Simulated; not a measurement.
# In2Te3 (model structure) sheet: optical absorption, part 2 of 2

Aim: how much light one layer of In2Te3 (model structure) absorbs, and at which energies. The structure is a model built here, which may or may not match a known phase.

DFT, PBE, plane-wave PAW, default files, scalar-relativistic, independent-particle optical response without local fields.

So far: The structure; Relaxation.

## Step 3: Ground state and bands

First the ground state: is it a metal or has it a gap?

This step: DFT, PBE, plane-wave PAW, default files, scalar-relativistic, ground state.

The cell differs from the one that the last finished run ended in (c 37.534 → 22.100 Å).

Contents of input.yaml:

```yaml
crystal:
  lattice:
    - [4.2636182864, 0.0005169656, 0.0]
    - [2.1302566506, 3.6930094553, 0.0]
    - [0.0, 0.0, 22.1]
  atoms:
    - { symbol: Te, position: [0.6660229495, 0.6665018708, 0.6607427889] }
    - { symbol: Te, position: [0.9991944625, 0.9997924172, 0.3392572111] }
    - { symbol: Te, position: [0.332608706, 0.333147144, 0.5] }
    - { symbol: In, position: [-0.0005885407, -0.0001392448, 0.5909560733] }
    - { symbol: In, position: [0.6658059527, 0.6664335328, 0.4090439267] }
kpoints:
  mp_grid: { grid: [7, 7, 1] }
  band_path:
    path:
      - [0.0, 0.0, 0.0]
      - [0.0, -0.5, 0.0]
      - [-0.33340392, -0.66663509, 0.0]
      - [-0.5, -0.5, 0.0]
      - [-0.66659608, -0.33336491, 0.0]
      - [-0.5, 0.0, 0.0]
      - [0.0, 0.0, 0.0]
    npoints: 10
scf:
  occupations: { method: fermi_dirac, width: 0.05 }
  n_extra_bands: 9
hamiltonian:
  xc: pbe
  pseudopotentials: { kind: paw }
output:
  forces: true
  stress: true
  populations: true
  write_bands: true
```

Run with:

```sh
> dft run input.yaml --threads 4 --pin off --max-ram 8192MiB --backend cpu --events-out ev --progress --plain --runs-dir out
```

Numbers of over 12 decimals in the logs are rounded to 6 here.

Output:

```text
[...]
Crystal: 5 atoms, lattice volume = 347.953 Å³
Basis set: ecut = 420 eV, 6759 PW (Γ), exchange–correlation on 60×60×300 points (8 copies of the dense FFT grid, shifted against one another)
Bands: 46, of which v1, the nominal top of the filled ones, is band 37 counted from 1 (36 counted from 0)
Symmetry: 2 space group operations
[...]
k-points: 25 of 49
[...]
SCF iter   1: F=—  HF=-32136.734204 eV  |F-HF|=—  |Δ(HF+E_count)|=         —  Δρ=1.33e-3  dr2=1.60e-2  ethr=1.77e-3  ⟨swp⟩=7.8  Hψ=5074  notcnv=0  defer=6
[...]
SCF iter   7: F=-32136.730472 eV  HF=-32136.730472 eV  |F-HF|=2.37e-8  |Δ(HF+E_count)|=   4.83e-8  Δρ=1.76e-6  dr2=7.69e-9  ethr=1.35e-10  ⟨swp⟩=13.1  Hψ=5331  notcnv=0
SCF 1 converged in 7 iterations: F = -32136.730472 eV  dr2 = 7.69e-9
[...]
NSCF: frozen V_eff on 61 k-points
SCF converged after 7 iterations
Free energy (F): -32136.730472 eV
[...]
Internal energy: -32136.711227 eV  (E = F + TS)
E sigma→0 (E₀):  -32136.720850 eV
Entropy (-TS):   -0.019245 eV (-3.849 meV/atom)
Fermi energy:    0.740867 eV
[...]
--- Forces (eV/Å), atoms counted from 1 ---
  atom   1  Te    -0.00007730    -0.00000920    -0.00108272
  atom   2  Te     0.00007730     0.00000920     0.00108272
  atom   3  Te     0.00000000     0.00000000     0.00000000
  atom   4  In    -0.00034590    -0.00008992     0.01412343
  atom   5  In     0.00034590     0.00008992    -0.01412343
  max |Σ_I F_I| component: 0.00e0 eV/Å
--- Stress (GPa, compression-positive) ---
       -0.012181       0.001758      -0.000893
        0.001758      -0.013309      -0.000197
       -0.000893      -0.000197       0.022479
  P = ⅓ Tr σ = -0.0010 GPa (-0.010 kbar)
--- Band table (eV; the first three rows and the last of 25) ---
  k-point 0: bands = [... 33 lower, 0.6208, 0.6226, 0.7125, 0.7143, 1.8570, 2.9294, 3.5939, 4.6030, ... 5 higher]
  k-point 1: bands = [... 33 lower, -0.1138, 0.0690, 0.3823, 0.7776, 2.5814, 2.7534, 4.2664, 4.9633, ... 5 higher]
  k-point 2: bands = [... 33 lower, -0.7356, -0.0887, 0.2041, 0.6426, 1.3673, 2.8189, 4.1622, 5.2900, ... 5 higher]
  k-point 24: bands = [... 33 lower, -1.1821, -0.7079, -0.3015, 0.2684, 1.2811, 2.5750, 4.6519, 4.7949, ... 5 higher]
--- Löwdin populations: 5 sites ---
  site symbol       q [e]
     0     Te     15.9788
     1     Te     15.9788
     2     Te     15.9639
     3     In     12.9731
     4     In     12.9731
  spilling = 0.001790 (of n_electrons = 74.000000)
```

Run time: 3.4 s. Hardware: 4 threads of AMD EPYC 9R45, shared host; peak memory 1.1 GiB.

Read-outs, printed or worked out from the files:

- free energy: -32136.7305 eV
- Fermi energy: 0.7409 eV
- electrons: 74
- symmetry operations: 2
- gap on the path: 0 eV

There are states at the Fermi level within the smearing, so the occupations stay smeared and the carriers get a Drude term. The cell is left with forces up to 0.01 eV/Å after its relaxation.

Electronic bands along the path, in eV, zero at the Fermi level; # counts the bands kept:

| point | #9 | #10 | #11 | #12 | #13 | #14 | #15 | #16 |
| --- | --- | --- | --- | --- | --- | --- | --- | --- |
| Γ | -0.12 | -0.12 | -0.03 | -0.03 | 1.12 | 2.19 | 2.85 | 3.86 |
| Y | -1.90 | -1.18 | -0.46 | -0.27 | -0.26 | 1.55 | 3.26 | 4.28 |
| H | -2.50 | -1.27 | -1.27 | -0.81 | 1.35 | 1.35 | 3.84 | 5.08 |
| C | -1.90 | -1.19 | -0.46 | -0.27 | -0.26 | 1.55 | 3.25 | 4.28 |
| H1 | -2.50 | -1.27 | -1.27 | -0.81 | 1.35 | 1.35 | 3.84 | 5.08 |
| X | -1.89 | -1.18 | -0.46 | -0.27 | -0.25 | 1.55 | 3.26 | 4.28 |
| Γ | -0.12 | -0.12 | -0.03 | -0.03 | 1.12 | 2.19 | 2.85 | 3.86 |

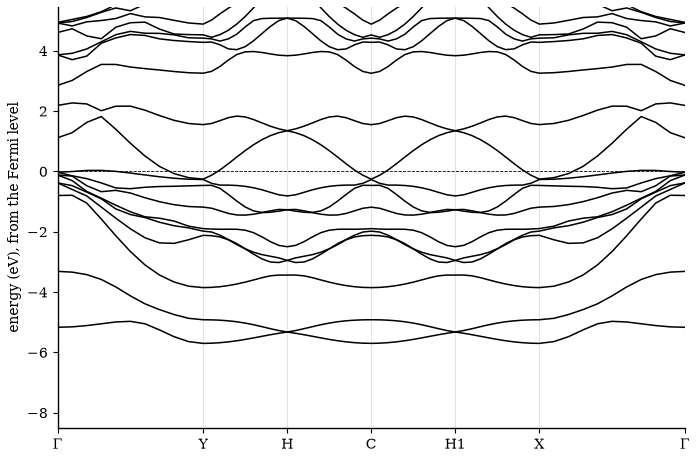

Electronic bands along the path.

## Step 4: Spectrum

The spectrum is a sum over vertical transitions between filled and empty bands at the fixed density, so many empty bands are needed.

This step: DFT, PBE, plane-wave PAW, default files, scalar-relativistic, independent-particle optical response without local fields.

input.yaml, the sections that differ from step 3:

```yaml
kpoints:
  mp_grid: { grid: [10, 10, 1] }
scf:
  occupations: { method: fermi_dirac, width: 0.05 }
output:
  optics:
    e_range: [0, 20]
    de: 0.05
    sigma: 0.1
    drude_damping: 0.1
    nscf_kmesh: { grid: [14, 14, 1] }
    bands: { spectra_wanted_up_to: 20 }
# crystal, hamiltonian: as in step 3
```

Output:

```text
[...]
Crystal: 5 atoms, lattice volume = 347.953 Å³
Basis set: ecut = 420 eV, 6759 PW (Γ)
Bands: 45, of which v1, the nominal top of the filled ones, is band 37 counted from 1 (36 counted from 0)
Symmetry: 2 space group operations
[...]
k-points: 52 of 100
[...]
SCF iter   1: F=—  HF=-32136.728489 eV  |F-HF|=—  |Δ(HF+E_count)|=         —  Δρ=1.23e-3  dr2=1.20e-2  ethr=1.77e-3  ⟨swp⟩=8.3  Hψ=10325  notcnv=0  defer=11
[...]
SCF iter  10: F=-32136.725571 eV  HF=-32136.725571 eV  |F-HF|=1.09e-11  |Δ(HF+E_count)|=  7.28e-11  Δρ=2.64e-8  dr2=4.39e-12  ethr=1.00e-12  ⟨swp⟩=11.5  Hψ=8441  notcnv=0
SCF 1 converged in 10 iterations: F = -32136.725571 eV  dr2 = 4.39e-12
[...]
output.optics: what the bands over the 167 summed would add to eps1, eps2 and the energy-loss function is held between a lower and an upper bound (6 Lanczos steps). eps1, eps2 and their loss function (loss_summed_bands) are given on every row as the summed bands alone make them. Along an axis, on a row where the two bounds hold the loss function to about 1 % of the greater of itself and 0.5 % of |1/eps|, its cell (loss_completed) is given, with the completed eps1 and eps2 that it is formed of (a cell that is left empty reads nan in the table and null in the record). The two bounds hold it so along every axis on all 400 rows up to 20.000 eV. [rest of the remark cut]
SCF converged after 10 iterations
Free energy (F): -32136.725571 eV
[...]
Internal energy: -32136.709782 eV  (E = F + TS)
E sigma→0 (E₀):  -32136.717676 eV
Entropy (-TS):   -0.015789 eV (-3.158 meV/atom)
Fermi energy:    0.759447 eV
[...]
--- Band table (eV; the first three rows and the last of 52) ---
  k-point 0: bands = [... 33 lower, 0.6360, 0.6378, 0.7264, 0.7283, 1.8608, 2.9390, 3.6008, 4.6077, ... 4 higher]
  k-point 1: bands = [... 33 lower, 0.0876, 0.2786, 0.5181, 0.7862, 2.3707, 2.9853, 4.0590, 4.5698, ... 4 higher]
  k-point 2: bands = [... 33 lower, -0.3699, 0.1204, 0.2083, 0.7548, 2.1420, 2.9094, 4.2941, 5.1712, ... 4 higher]
  k-point 51: bands = [... 33 lower, -1.1474, -0.4303, 0.2846, 0.4828, 0.4886, 2.2997, 4.0049, 5.0259, ... 4 higher]
```

The job ended after 3.9 min (4 threads; peak memory 5 GiB).

This step gave:

```
strongest absorbance peak                           : 3.595 eV
peak absorbance                                     : 26.32 %
bands summed                                        : 167
spectra valid up to                                 : 28.43 eV
program's estimate of the k-sum error in Im epsilon : 0.05 %
electrons in the f-sum                              : 50.24
```

The absorbance of the free sheet, E ∥ x or y has structure finer than the step of the table below, so its rows give means over 1 eV, whole bins alone (the curve runs from 0.3 to 20 eV). Peaks (eV: height): 2.4: 22.9, 2.9: 22.7, 3.6: 26.3, 4.5: 22.5, 6.6: 17.7, 18.2: 4.65.

Table of absorbance of the free sheet, E ∥ x or y by photon energy; means over each step:

| photon energy (eV) | absorbance of the free sheet, E ∥ x or y (%) |
| --- | --- |
| 1 | 2.88 |
| 2 | 14.3 |
| 3 | 17.8 |
| 4 | 19.0 |
| 5 | 17.3 |
| 6 | 13.6 |
| 7 | 13.6 |
| 8 | 8.64 |
| 9 | 7.18 |
| 10 | 5.74 |
| 11 | 5.44 |
| 12 | 3.96 |
| 13 | 3.09 |
| 14 | 2.36 |
| 15 | 2.39 |
| 16 | 2.16 |
| 17 | 1.85 |
| 18 | 3.44 |
| 19 | 3.47 |

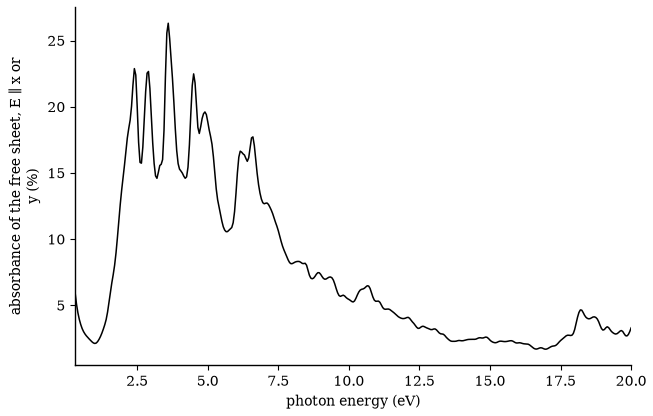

Absorbance of the free sheet, E ∥ x or y, plotted against photon energy.

The Im polarisability per area, E ∥ x or y has structure finer than the step of the table below, so its rows give means over 1 eV, whole bins alone (the curve runs from 0.3 to 20 eV). Peaks (eV: height): 2.4: 19.9, 2.9: 16.4, 3.6: 16.1, 4.5: 10.3.

Im polarisability per area, E ∥ x or y against photon energy; means over each step:

| photon energy (eV) | Im polarisability per area, E ∥ x or y (Å) |
| --- | --- |
| 1 | 5.04 |
| 2 | 13.1 |
| 3 | 11.7 |
| 4 | 9.66 |
| 5 | 6.81 |
| 6 | 4.14 |
| 7 | 3.62 |
| 8 | 1.88 |
| 9 | 1.36 |
| 10 | 0.960 |
| 11 | 0.829 |
| 12 | 0.543 |
| 13 | 0.387 |
| 14 | 0.272 |
| 15 | 0.257 |
| 16 | 0.218 |
| 17 | 0.174 |
| 18 | 0.310 |
| 19 | 0.298 |

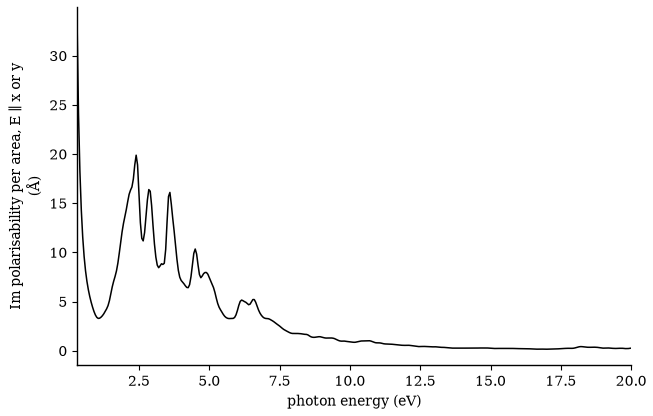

Im polarisability per area, E ∥ x or y, plotted against photon energy.

The Re polarisability per area, E ∥ x or y by photon energy:

| photon energy (eV) | Re polarisability per area, E ∥ x or y (Å) |
| --- | --- |
| 2 | 12.9 |
| 4 | -2.99 |
| 6 | -0.833 |
| 8 | -2.58 |
| 10 | -1.67 |
| 12 | -1.23 |
| 14 | -0.801 |
| 16 | -0.550 |
| 18 | -0.214 |
| 20 | -0.311 |

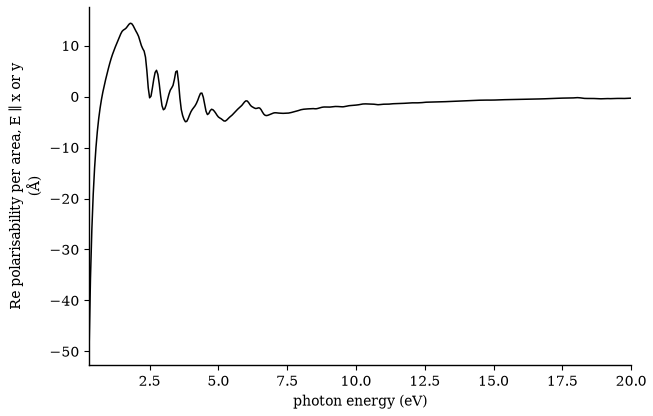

Re polarisability per area, E ∥ x or y, plotted against photon energy.

## Step 5: Summary of results

- gap on the path: 0 eV
- strongest absorbance peak: 3.59 eV
- peak absorbance: 26.3 %

**Reading.** At this level (PBE, independent particles) the In2Te3 sheet is metallic or nearly so and absorbs 19.0 % of green light at normal incidence. In the base run the highest peak of the absorbance, the carriers’ rise at the lowest energies apart, is 26.3 % of normally incident light, at 3.59 eV (E ∥ x, up to 20 eV). In the base run ε includes the program's bounded estimate of what the bands above those summed add. The carriers' damping of 0.1 eV is typed, not computed; it shapes the response at the lowest energies. Spin-orbit coupling is left out although heavy atoms are present. In the base run the cell is 22.1 Å high, and the in-plane polarisability is (ε − 1) times that height over 4π; a run in another cell uses its own height. The Fermi-Dirac width of 0.05 eV acts as an electron temperature of 580 K in the carriers' term. Besides steps told in other documents, this task had 1 run with a known fault of program or setting; those not told in a step above aren't shown.

[Logs are printed without paths, hosts, clocks, repeated set-up lines and the standing remarks that a program may print on its own settings, such as how far it seeks lower states.]

[Hosts, paths, dates, database ids (printed as entryN), source tags and the programs' standing remarks are cut or masked in the printed files.]
